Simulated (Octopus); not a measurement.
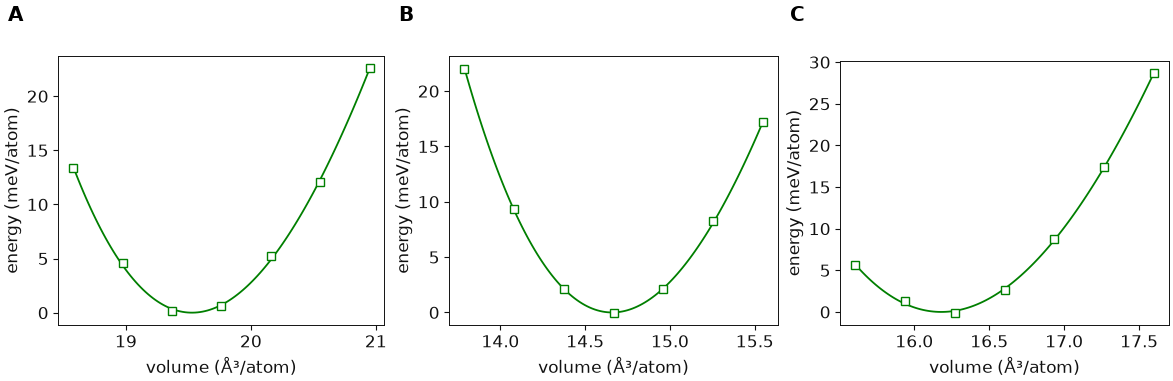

Each panel shows the energy against volume for one of these solids: Al, Fm-3m (No. 225); As, Pm-3m (No. 221); Si, P6/mmm (No. 191).

Computed with Octopus 16.4: DFT on a real-space grid with pseudopotentials, no spin polarisation; energies at scaled volumes of the given cell, shape and fractions fixed, counted from the fit's minimum, third-order Birch-Murnaghan fit. Level: PBEsol.

**Match the panels to the solids.**

A is As (energy from 0.14 meV/atom to 22.60 meV/atom, V0 19.53 Å³/atom, B0 82.7 GPa); B is Si (energy from −0.02 meV/atom to 22.04 meV/atom, V0 14.66 Å³/atom, B0 118 GPa); C is Al (energy from −0.11 meV/atom to 28.67 meV/atom, V0 16.18 Å³/atom, B0 84.6 GPa).

For Si, limits of the calculation: shape and atomic fractions are frozen while scaling, which makes layered, chain and framework solids too stiff.

Cost: 24 timed runs behind this (PBEsol equation of state) needed 38 s to 8.4 min of wall time each (median 56 s), on one thread of various AMD EPYC, Arm Neoverse and Intel Xeon processors. The hosts were shared with other jobs, which can slow a run.
